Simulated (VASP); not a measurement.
# AgI: electron bands, by element

AgI in the hexagonal space group P6₃mc, with a = 4.598 Å and c = 7.514 Å. Calculated in VASP with the TB-mBJ functional and spin–orbit coupling (a plane-wave cutoff of 350 eV and 6 × 6 × 4 k-points). The size of the dots shows how much of each state lies on each element, as shares of the weight projected on atoms.

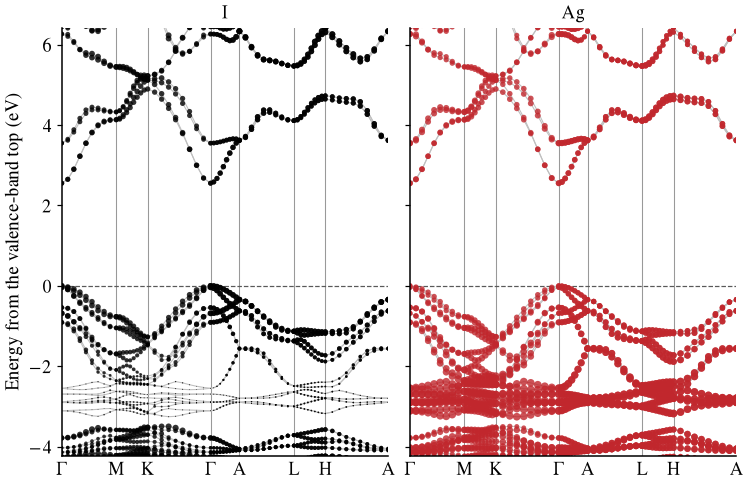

At the valence-band top, at Γ, 54 % of the weight lies on I and 46 % on Ag. At the conduction-band bottom, at Γ, 58 % of the weight lies on Ag and 42 % on I. Both band edges lie at Γ on this path. The gap is 2.55 eV and direct on this path, to within 0.01 eV.

The run (VASP, SCF and bands, TB-mBJ, spin-orbit, AgI, 4 atoms, k-mesh 6×6×4, cutoff 350 eV) took 3.6 min on 8 MPI ranks of Intel Xeon 6975P-C (Granite Rapids), shared host.
